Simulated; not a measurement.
## Atomic calculation, with input and output: Sm⁶⁺

- system: the samarium ion Sm⁶⁺ in the configuration [Xe] 4f2 (high spin).
- method: scalar-relativistic Kohn-Sham, PBE, spin-polarised, spherical densities, finite nucleus (the in-house radial solver)

Key numbers:

- outcome: converged
- total energy: −10418.0871 hartree
- kinetic energy: 11136.3043 hartree
- electron–nucleus energy: −25155.8901 hartree
- Hartree energy: 3832.9358 hartree
- exchange–correlation energy: −231.437077 hartree
- radius at density 0.001 e/bohr³: 2.92 bohr
- SCF iterations: 15
- hardware: 1 CPU thread, shared host

Input:
```
Z 62
configuration [Xe] 4f2
relativity scalar-relativistic
functional pbe,pbe
spin polarised
nucleus finite rms 5.0819 fm
c 137.035999084
```

Energies in input and log are in hartree, lengths in bohr (the nuclear radius in fm).

Output:
```
1s      1   1.0000       -1718.84443274
2s      1   1.0000        -284.06746521
2p      1   3.0000        -253.80675476
3s      1   1.0000         -65.36514465
3p      1   3.0000         -55.90478242
3d      1   5.0000         -43.08220351
4s      1   1.0000         -16.00982978
4p      1   3.0000         -12.86221381
4d      1   5.0000          -8.43677216
4f      1   2.0000          -3.60311860
5s      1   1.0000          -4.52107288
5p      1   3.0000          -3.61650322
1s      2   1.0000       -1718.84443862
2s      2   1.0000        -284.06688883
2p      2   3.0000        -253.80636475
3s      2   1.0000         -65.33223777
3p      2   3.0000         -55.87207383
3d      2   5.0000         -43.05700672
4s      2   1.0000         -15.93267404
4p      2   3.0000         -12.78596891
4d      2   5.0000          -8.36197916
4f      2   0.0000          -3.53256196
5s      2   1.0000          -4.48805340
5p      2   3.0000          -3.59166192
Etot -10418.087090190525
Ekin 11136.304256369309
Encl -25155.89010854141
Eh 3832.9358392805098
Exc -231.43707729893237
err 5.9084184962968275e-09
it 15
```

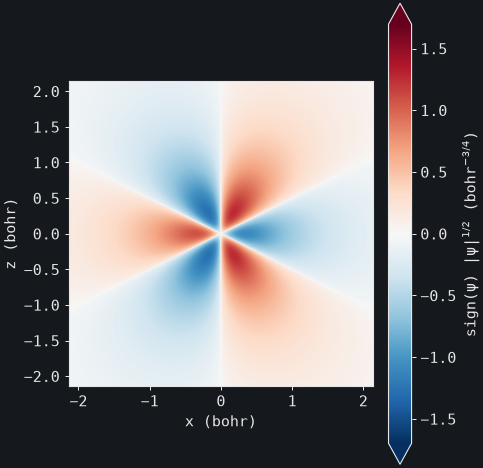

Fig. 1: One occupied orbital of up spin is shown. In the xz plane through the nucleus, the colour gives the signed square root of ψ. The radial function comes from the spherical calculation and is multiplied by a real spherical harmonic; the overall sign is chosen so that the largest lobe of P(r) is positive; at the scalar-relativistic level it is the large component. It is 4f(xz²) of up spin. It has the nodal plane yz and two cones about z and no radial node. The maximum of P² lies at 0.573 bohr, ⟨r⟩ = 0.762 bohr, 90 % of the charge lies within 1.23 bohr, and the eigenvalue is −98.0 eV, with 2 electrons in the shell for this spin.

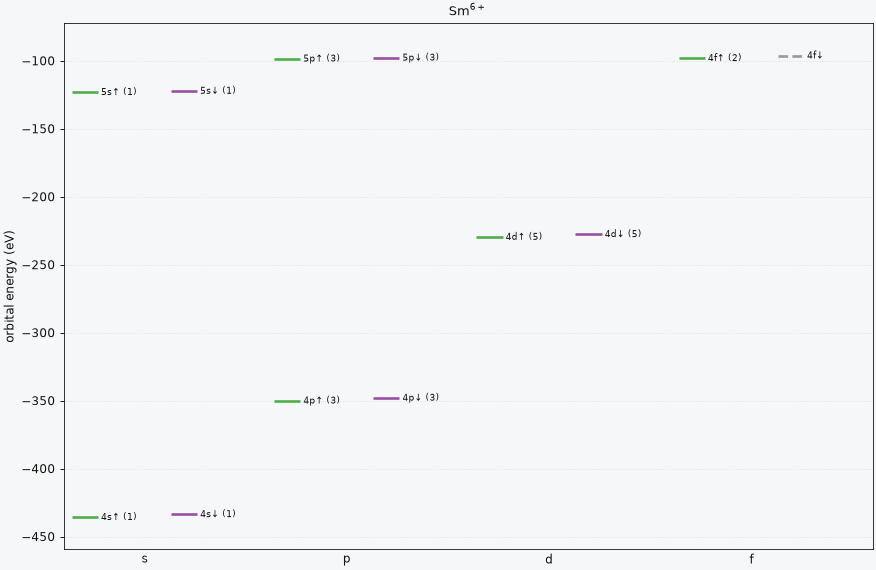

Fig. 2: The outer levels are drawn (occupations in brackets, up spins at the left of each column and down spins at the right, empty levels dashed). The highest occupied level is 5p down at −97.7 eV. The highest 5 occupied levels, from the top down, are 5p down (−97.7 eV), 4f up (−98.0 eV), 5p up (−98.4 eV), 5s down (−122.1 eV), 5s up (−123.0 eV). The lowest empty level drawn is 4f down at −96.1 eV. The largest exchange splitting (down less up) among the shells drawn in both spins is that of 4s, 2.10 eV. The open 4f shell lies under a filled one.

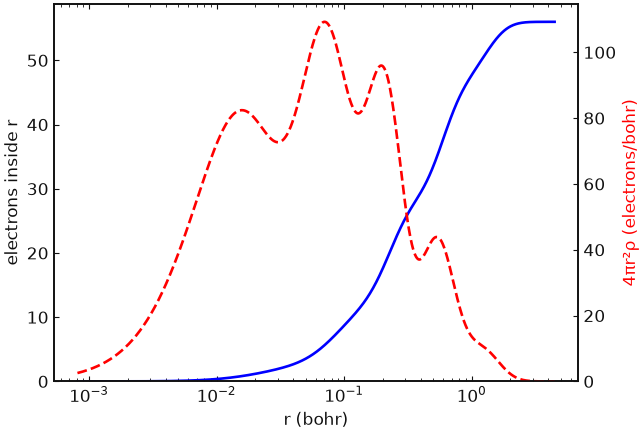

Fig. 3: The number of electrons inside radius r (solid) and the radial density 4πr²ρ (dashed). The count levels off at 56 electrons. Half of them lie within 0.360 bohr, 90 % within 1.22 bohr and 99 % within 2.09 bohr. The radial density has minima at 0.0301, 0.129 and 0.389 bohr, where the count stands at 1.9, 11.2 and 29.1; these part the shells that the density resolves.

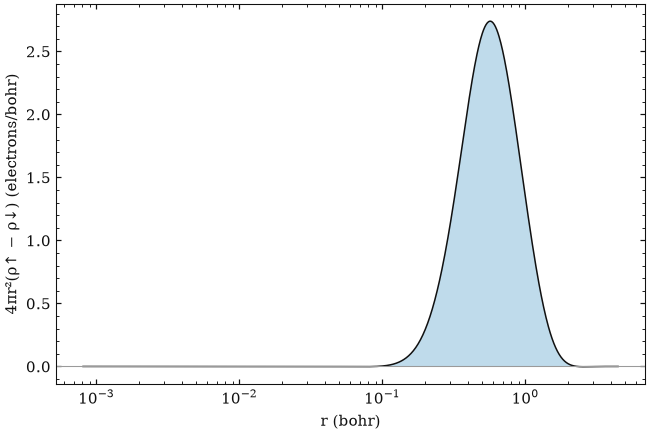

Fig. 4: The radial spin density. The curve integrates to 2 unpaired electrons, held by 4f (+2). Its largest value, 2.74 electrons/bohr, lies near r = 0.57 bohr. Regions of the opposite sign are negligible.

The run behind this took 0.25 s of wall time on one thread (processor not recorded).
